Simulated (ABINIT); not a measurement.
## ZnSe (Stilleite): G0W0 with and without spin-orbit coupling

Is the spin-orbit change of the gap of ZnSe (Stilleite) the same in DFT and in GW?

Calculated with ABINIT 10.8.3; PBE and many-body steps on it, plane waves.

**Experimental background.**

- Gap 2.695 ± 0.003 eV: excitonic gap from free-exciton PL, not corrected for exciton binding; photoluminescence; 300 K; bulk crystal (Bridgman-grown crystal, polished and etched) (“Alloy Disordering Effects on the Thermal Conductivity and Energy Gap Temperature Dependence of Cd1−xZnxSe Ternary Crystals Grown by the Bridgman Method”, 2023, pmc:10253836).

**1. The structure**

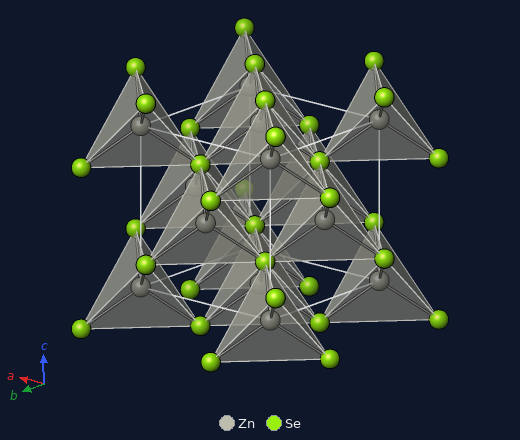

The starting structure, seen from a free direction (zinc light grey, selenium green). This picture shows the conventional cell, with its axes. Some periodic images of atoms are drawn too.

The cell and positions come from the Crystallography Open Database and are kept as given unless a step says otherwise.

**2. Empty states on the mesh, 4×4×4 mesh, 57 bands**

This step: ABINIT 10.8.3; DFT, PBE, plane waves, norm-conserving pseudopotentials.

The sums over transitions need many empty states on a uniform mesh; this step solves for them.

Contents of run.abi:

```
acell 3*1.0 Angstrom
rprim 
  -0.000000000000 2.833800000000 2.833800000000
  2.833800000000 0.000000000000 2.833800000000
  2.833800000000 2.833800000000 -0.000000000000
ntypat 2
znucl 30 34
natom 2
typat 1 2
xred 
  0.000000000000 0.000000000000 0.000000000000
  0.250000000000 0.250000000000 0.250000000000
pp_dirpath "pseudos"
pseudos "Zn.upf, Se.upf"
ecut 48
ngkpt 4 4 4
nshiftk 1
shiftk 0 0 0
kptopt 1
chksymbreak 0
iscf -2
irdden 1
istwfk *1
nband 57
nbdbuf 4
tolwfr 1e-09
nstep 60
prtvol 0
indata_prefix "in"
outdata_prefix "out"
tmpdata_prefix "tmp"
```

The run is started by

```bash
> OMP_NUM_THREADS=1 mpirun -n 4 abinit run.abi > log
```

Numbers of over 12 decimals in the logs are rounded to 6 here.

The program printed:

```text
.Version 10.8.3 of ABINIT. v10.8.2 released Aug 2026.

 Symmetries : space group F-4 3 m (#216); Bravais cF (face-center cubic)
[... echo of the input left out ...]
== DATASET  1 ==================================================================
-   mpi_nproc: 4, omp_nthreads: 1 (-1 if OMP is not activated)

--- !DatasetInfo
iteration_state: {dtset: 1, }
dimensions: {natom: 2, nkpt: 8, mband: 57, nsppol: 1, nspinor: 1, nspden: 1, mpw: 4910, }
cutoff_energies: {ecut:  48.0, pawecutdg:  -1.0, }
[...]
1.19065    1.19065    1.22104    1.22104    1.46852    1.63810    1.63810    1.63810
   1.63923    1.63923    1.66143    1.68150    1.68150    1.68150    1.69571    1.69571
   1.69572
 prteigrs : prtvol=0 or 1, do not print more k-points.

== END DATASET(S) ==============================================================
================================================================================

 -outvars: echo values of variables after computation  --------
            nband          57
             nkpt           8
          spgroup         216
 [... the other variables as echoed above ...]

 Calculation completed.
```

The job ended after 31 s (4 MPI ranks of Intel Xeon Platinum 8259CL at 2.50GHz (Skylake/Cascade Lake), shared host; peak memory 0.34 GiB; 2.1 min of CPU time).

This step gave:

- gap: 1.288 eV
- k of the valence top: 0, 0, 0
- k of the conduction bottom: 0, 0, 0
- least direct gap: 1.288 eV
- k points computed: 8
- lowest point of the top converged band, above the valence top: 37.86 eV

On this mesh the gap is 1.288 eV.

The density comes from a self-consistent run that is not shown.

**3. Screening, 4×4×4 mesh, 53 bands, screening to 98 eV**

The RPA dielectric matrix is built and inverted for each q.

This step: RPA screening on PBE, plane waves, norm-conserving pseudopotentials.

run.abi, as its differences from that of step 2:

```diff
@@ -20,10 +20,11 @@
 chksymbreak 0
-iscf -2
-irdden 1
 istwfk *1
-nband 57
-nbdbuf 4
-tolwfr 1e-09
-nstep 60
-prtvol 0
+occopt 1
+irdwfk 1
+optdriver 3
+nband 53
+ecuteps 3.6
+inclvkb 0
+awtr 1
+symchi 1
 indata_prefix "in"
```

The program printed:

```text
.Version 10.8.3 of ABINIT. v10.8.2 released Aug 2026.

 Symmetries : space group F-4 3 m (#216); Bravais cF (face-center cubic)
[... echo of the input left out ...]
== DATASET  1 ==================================================================
-   mpi_nproc: 4, omp_nthreads: 1 (-1 if OMP is not activated)

--- !DatasetInfo
iteration_state: {dtset: 1, }
dimensions: {natom: 2, nkpt: 8, mband: 53, nsppol: 1, nspinor: 1, nspden: 1, mpw: 4910, }
cutoff_energies: {ecut:  48.0, pawecutdg:  -1.0, }
electrons: {nelect:   4.40000000E+01, charge:   0.00000000E+00, occopt:   1.00000000E+00, tsmear:   1.00000000E-02, }

 SCREENING: Calculation of the susceptibility and dielectric matrices

 Based on a program developped by R.W. Godby, V. Olevano, G. Onida, and L. Reining.
 Incorporated in ABINIT by V. Olevano, G.-M. Rignanese, and M. Torrent.
.Using double precision arithmetic ; gwpc =  8

[... cell and pseudopotentials left out ...]
--------------------------------------------------------------------------------

 ==== K-mesh for the wavefunctions ====
 Number of points in the irreducible wedge :     8
[... list of points left out ...]
 Together with 24 symmetry operations and time-reversal symmetry
 yields    64 points in the full Brillouin Zone.

 ==== Q-mesh for the screening function ====
 Number of points in the irreducible wedge :     8
[... list of points left out ...]
 Together with 24 symmetry operations and time-reversal symmetry
 yields    64 points in the full Brillouin Zone.

 setmesh: FFT mesh size selected  =    30x   30x   30
          total number of points  =        27000

 vcoul_init : cutoff-mode = AUXILIARY_FUNCTION
 q-points for optical limit:   1
     1)      0.000010    0.000020    0.000030

- screening: taking advantage of time-reversal symmetry
- Maximum band index for partially occupied states nbvw = 22
- Remaining bands to be divided among processors   nbcw = 31
- Number of bands treated by each node ~7

 Number of electrons calculated from density =   44.0000; Expected =   44.0000
 average of density, n =  0.143258
 r_s =    1.1856
 omega_plasma =   36.5103 [eV]

 calculating chi0 at frequencies [eV] :
  1    0.000000E+00    0.000000E+00
  2    0.000000E+00    3.651025E+01

--------------------------------------------------------------------------------
  q-point number  1        q = ( 0.000000, 0.000000, 0.000000) [r.l.u.]
--------------------------------------------------------------------------------
[... chi0 elements left out ...]
 For q-point:  0.000010 0.000020 0.000030
  dielectric constant =  16.8273
  dielectric constant without local fields =  18.0504

  Average fulfillment of the sum rule on Im[epsilon] for q-point    1 :     19.46  [%]
[... wings left out ...]
  q-point number  2        q = ( 0.250000, 0.000000, 0.000000) [r.l.u.]
--------------------------------------------------------------------------------
[... chi0 elements left out ...]
  Average fulfillment of the sum rule on Im[epsilon] for q-point    2 :     25.33  [%]

 [... 6 further q-points ...]
```

Elapsed: 31 s, on 4 MPI ranks; peak memory 0.79 GiB; 2 min of CPU time.

This step gave:

```
ε∞ with local fields, on this mesh, along the program's q direction : 16.83
the same without local fields                                       : 18.05
plasma frequency                                                    : 36.51 eV
plane waves in the screening matrix                                 : 113
```

Local fields lower ε∞ by 7 %. On a Γ-centred mesh this coarse the value itself is usually too large, while a short band sum pulls it down.

**4. Scalar-relativistic**

The self-energy is evaluated for the states that the input lists, and the levels follow from it, in one-shot runs by the linearised quasiparticle equation.

This step: G0W0 on PBE, plane waves, norm-conserving pseudopotentials.

run.abi, as its differences from that of step 3:

```diff
@@ -23,8 +23,15 @@
 irdwfk 1
-optdriver 3
+optdriver 4
 nband 53
+gwcalctyp 0
+ecutsigx 48
+symsigma 1
+nkptgw 1
+kptgw 
+  0.0000000000 0.0000000000 0.0000000000
+bdgw 
+  20 26
 ecuteps 3.6
-inclvkb 0
-awtr 1
-symchi 1
+irdscr 1
+ppmodel 1
 indata_prefix "in"
```

The program printed:

```text
.Version 10.8.3 of ABINIT. v10.8.2 released Aug 2026.

 Symmetries : space group F-4 3 m (#216); Bravais cF (face-center cubic)
[... echo of the input left out ...]
== DATASET  1 ==================================================================
-   mpi_nproc: 4, omp_nthreads: 1 (-1 if OMP is not activated)

--- !DatasetInfo
iteration_state: {dtset: 1, }
dimensions: {natom: 2, nkpt: 8, mband: 53, nsppol: 1, nspinor: 1, nspden: 1, mpw: 4910, }
cutoff_energies: {ecut:  48.0, pawecutdg:  -1.0, }
electrons: {nelect:   4.40000000E+01, charge:   0.00000000E+00, occopt:   1.00000000E+00, tsmear:   1.00000000E-02, }

 SIGMA: Calculation of the GW corrections

 Based on a program developped by R.W. Godby, V. Olevano, G. Onida, and L. Reining.
 Incorporated in ABINIT by V. Olevano, G.-M. Rignanese, and M. Torrent.
.Using double precision arithmetic ; gwpc =  8

[... cell and pseudopotentials left out ...]
--------------------------------------------------------------------------------

 ==== K-mesh for the wavefunctions ====
 Number of points in the irreducible wedge :     8
[... list of points left out ...]
 Together with 24 symmetry operations and time-reversal symmetry
 yields    64 points in the full Brillouin Zone.

 ==== Q-mesh for screening function ====
 Number of points in the irreducible wedge :     8
[... list of points left out ...]
 Together with 24 symmetry operations and time-reversal symmetry
 yields    64 points in the full Brillouin Zone.

 vcoul_init : cutoff-mode = AUXILIARY_FUNCTION
 q-points for optical limit:   1
     1)      0.000010    0.000020    0.000030
 setmesh: FFT mesh size selected  =    48x   48x   48
          total number of points  =       110592

 Number of electrons calculated from density =   44.0000; Expected =   44.0000
 average of density, n =  0.143258
 r_s =    1.1856
 omega_plasma =   36.5103 [eV]

 === KS Band Gaps ===
  >>>> For spin  1
   Minimum direct gap =   1.2885 [eV], located at k-point      :   0.0000  0.0000  0.0000
   Fundamental gap    =   1.2885 [eV], Top of valence bands at :   0.0000  0.0000  0.0000
                                       Bottom of conduction at :   0.0000  0.0000  0.0000
 SIGMA fundamental parameters:
 PLASMON POLE MODEL  1
 number of plane-waves for SigmaX                 4909
 number of plane-waves for SigmaC and W            113
 number of plane-waves for wavefunctions          4909
 number of bands                                    53
 number of independent spin polarizations            1
 number of spinorial components                      1
 number of k-points in IBZ                           8
 number of q-points in IBZ                           8
 number of symmetry operations                      24
 number of k-points in BZ                           64
 number of q-points in BZ                           64
 number of frequencies for dSigma/dE                 9
 frequency step for dSigma/dE [eV]                0.25
 number of omega for Sigma on real axis              0
 max omega for Sigma on real axis  [eV]           0.00
 zcut for avoiding poles [eV]                     0.10

 EPSILON^-1 parameters (SCR file):
 dimension of the eps^-1 matrix on file            113
 dimension of the eps^-1 matrix used               113
 number of plane-waves for wavefunctions          4909
 number of bands                                    53
 number of q-points in IBZ                           8
 number of frequencies                               2
 number of real frequencies                          1
 number of imag frequencies                          1

 matrix elements of self-energy operator (all in [eV])

 Perturbative Calculation

--- !SelfEnergy_ee
iteration_state: {dtset: 1, }
kpoint     : [   0.000,    0.000,    0.000, ]
spin       : 1
KS_gap     :    1.289
QP_gap     :    1.995
Delta_QP_KS:    0.707
data: !SigmaeeData |
     Band     E0 <VxcDFT>   SigX SigC(E0)      Z dSigC/dE  Sig(E)    E-E0       E
       20   4.164 -17.093 -19.827   2.543   0.803  -0.245 -17.246  -0.154   4.011
       21   4.164 -17.093 -19.827   2.543   0.803  -0.245 -17.246  -0.154   4.011
       22   4.164 -17.093 -19.827   2.543   0.803  -0.245 -17.246  -0.154   4.011
       23   5.453 -12.787  -8.817  -3.297   0.821  -0.218 -12.234   0.553   6.006
       24   9.979 -11.028  -6.246  -3.880   0.817  -0.224 -10.292   0.737  10.715
       25   9.979 -11.028  -6.246  -3.880   0.817  -0.224 -10.292   0.737  10.715
       26   9.979 -11.028  -6.246  -3.880   0.817  -0.224 -10.292   0.737  10.715

== END DATASET(S) ==============================================================
================================================================================

 -outvars: echo values of variables after computation  --------
           etotal      0.0000000000E+00
            nband          53
             nkpt           8
          spgroup         216
 [... the other variables as echoed above ...]

 Calculation completed.
```

Run time: 8.8 s. Hardware: 4 MPI ranks; peak memory 0.93 GiB; 34 s of CPU time.

This step gave:

| Item | Value |
| --- | --- |
| G0W0 gap on the points computed | 1.995 eV |
| starting gap on the mesh | 1.288 eV |
| k of the valence top | 0, 0, 0 |
| k of the conduction bottom | 0, 0, 0 |
| Z at the valence top | 0.803 |
| Z at the conduction bottom | 0.821 |
| least direct G0W0 gap on the computed points | 1.995 eV |

The gap on the mesh goes from 1.29 eV to 2.00 eV, a correction of +0.71 eV.

**5. Empty states on the mesh, 4×4×4 mesh, 116 bands**

This step: DFT, PBE with spin-orbit coupling, plane waves, norm-conserving pseudopotentials.

run.abi, as its differences from that of step 4:

```diff
@@ -15,2 +15,3 @@
 ecut 48
+nspinor 2
 ngkpt 4 4 4
@@ -20,18 +21,10 @@
 chksymbreak 0
+iscf -2
+irdden 1
 istwfk *1
-occopt 1
-irdwfk 1
-optdriver 4
-nband 53
-gwcalctyp 0
-ecutsigx 48
-symsigma 1
-nkptgw 1
-kptgw 
-  0.0000000000 0.0000000000 0.0000000000
-bdgw 
-  20 26
-ecuteps 3.6
-irdscr 1
-ppmodel 1
+nband 116
+nbdbuf 10
+tolwfr 1e-09
+nstep 60
+prtvol 0
 indata_prefix "in"
```

The program printed:

```text
.Version 10.8.3 of ABINIT. v10.8.2 released Aug 2026.

 Symmetries : space group F-4 3 m (#216); Bravais cF (face-center cubic)
[... echo of the input left out ...]
== DATASET  1 ==================================================================
-   mpi_nproc: 4, omp_nthreads: 1 (-1 if OMP is not activated)

--- !DatasetInfo
iteration_state: {dtset: 1, }
dimensions: {natom: 2, nkpt: 8, mband: 116, nsppol: 1, nspinor: 2, nspden: 1, mpw: 4910, }
cutoff_energies: {ecut:  48.0, pawecutdg:  -1.0, }
[...]
1.63986    1.63986    1.63987    1.63987    1.66144    1.66144    1.68143    1.68143
   1.68160    1.68160    1.68160    1.68160    1.69212    1.69212    1.69766    1.69766
   1.69766    1.69766    1.72680    1.72681
 prteigrs : prtvol=0 or 1, do not print more k-points.

== END DATASET(S) ==============================================================
================================================================================

 -outvars: echo values of variables after computation  --------
            nband         116
             nkpt           8
          spgroup         216
 [... the other variables as echoed above ...]

 Calculation completed.
```

Wall time 3 min (4 MPI ranks); peak memory 0.5 GiB.

Numbers from this step:

```
gap                                                           : 1.164 eV
k of the valence top                                          : 0, 0, 0
k of the conduction bottom                                    : 0, 0, 0
least direct gap                                              : 1.164 eV
k points computed                                             : 8
lowest point of the top converged band, above the valence top : 37.73 eV
```

On this mesh the gap is 1.164 eV.

The density comes from a self-consistent run that is not shown, made with spin-orbit coupling and fully relativistic files.

**6. Screening, 4×4×4 mesh, 106 bands, screening to 98 eV**

This step: RPA screening on PBE with spin-orbit coupling, plane waves, norm-conserving pseudopotentials.

run.abi, as its differences from that of step 5:

```diff
@@ -21,10 +21,11 @@
 chksymbreak 0
-iscf -2
-irdden 1
 istwfk *1
-nband 116
-nbdbuf 10
-tolwfr 1e-09
-nstep 60
-prtvol 0
+occopt 1
+irdwfk 1
+optdriver 3
+nband 106
+ecuteps 3.6
+inclvkb 0
+awtr 1
+symchi 1
 indata_prefix "in"
```

The program printed:

```text
.Version 10.8.3 of ABINIT. v10.8.2 released Aug 2026.

 Symmetries : space group F-4 3 m (#216); Bravais cF (face-center cubic)
[... echo of the input left out ...]
== DATASET  1 ==================================================================
-   mpi_nproc: 4, omp_nthreads: 1 (-1 if OMP is not activated)

--- !DatasetInfo
iteration_state: {dtset: 1, }
dimensions: {natom: 2, nkpt: 8, mband: 106, nsppol: 1, nspinor: 2, nspden: 1, mpw: 4910, }
cutoff_energies: {ecut:  48.0, pawecutdg:  -1.0, }
electrons: {nelect:   4.40000000E+01, charge:   0.00000000E+00, occopt:   1.00000000E+00, tsmear:   1.00000000E-02, }

 SCREENING: Calculation of the susceptibility and dielectric matrices

 Based on a program developped by R.W. Godby, V. Olevano, G. Onida, and L. Reining.
 Incorporated in ABINIT by V. Olevano, G.-M. Rignanese, and M. Torrent.
.Using double precision arithmetic ; gwpc =  8

[... cell and pseudopotentials left out ...]
--------------------------------------------------------------------------------

 ==== K-mesh for the wavefunctions ====
 Number of points in the irreducible wedge :     8
[... list of points left out ...]
 Together with 24 symmetry operations and time-reversal symmetry
 yields    64 points in the full Brillouin Zone.

 ==== Q-mesh for the screening function ====
 Number of points in the irreducible wedge :     8
[... list of points left out ...]
 Together with 24 symmetry operations and time-reversal symmetry
 yields    64 points in the full Brillouin Zone.

 setmesh: FFT mesh size selected  =    30x   30x   30
          total number of points  =        27000

 vcoul_init : cutoff-mode = AUXILIARY_FUNCTION
 q-points for optical limit:   1
     1)      0.000010    0.000020    0.000030

- screening: taking advantage of time-reversal symmetry
- Maximum band index for partially occupied states nbvw = 44
- Remaining bands to be divided among processors   nbcw = 62
- Number of bands treated by each node ~15

 Number of electrons calculated from density =   44.0000; Expected =   44.0000
 average of density, n =  0.143258
 r_s =    1.1856
 omega_plasma =   36.5103 [eV]

 calculating chi0 at frequencies [eV] :
  1    0.000000E+00    0.000000E+00
  2    0.000000E+00    3.651025E+01

--------------------------------------------------------------------------------
  q-point number  1        q = ( 0.000000, 0.000000, 0.000000) [r.l.u.]
--------------------------------------------------------------------------------
[... chi0 elements left out ...]
 For q-point:  0.000010 0.000020 0.000030
  dielectric constant =  17.5696
  dielectric constant without local fields =  18.8019

  Average fulfillment of the sum rule on Im[epsilon] for q-point    1 :     19.47  [%]
[... wings left out ...]
  q-point number  2        q = ( 0.250000, 0.000000, 0.000000) [r.l.u.]
--------------------------------------------------------------------------------
[... chi0 elements left out ...]
  Average fulfillment of the sum rule on Im[epsilon] for q-point    2 :     25.38  [%]

 [... 6 further q-points ...]
```

The job ended after 5.6 min (4 MPI ranks; peak memory 2.2 GiB).

Numbers from this step:

* ε∞ with local fields, on this mesh, along the program's q direction: 17.57
* the same without local fields: 18.80
* plasma frequency: 36.51 eV
* plane waves in the screening matrix: 113

(Continued in part 2 of 2.)

[Paths, hosts, dates, memory and timing lines, banners, echoed tables and standing remarks are left out of the program output.]

[Logs are printed without paths, hosts, clocks, repeated set-up lines and the standing remarks that a program may print on its own settings, such as how far it seeks lower states.]

[Runs of the session that timed out or met a known fault of the program may be left out.]

[Hosts, paths, dates, database ids (printed as entryN), source tags and the programs' standing remarks are cut or masked in the printed files.]

[G0W0 gaps are taken among the corrected bands and points alone; a level outside them can change the order at an edge.]

[Where the unnamed code stands beside ABINIT at settings called matched, ABINIT's density can come from a denser mesh and the files from another edition; pairs whose starting gaps differed by over 0.03 eV were left out, so agreement reads better than it is.]
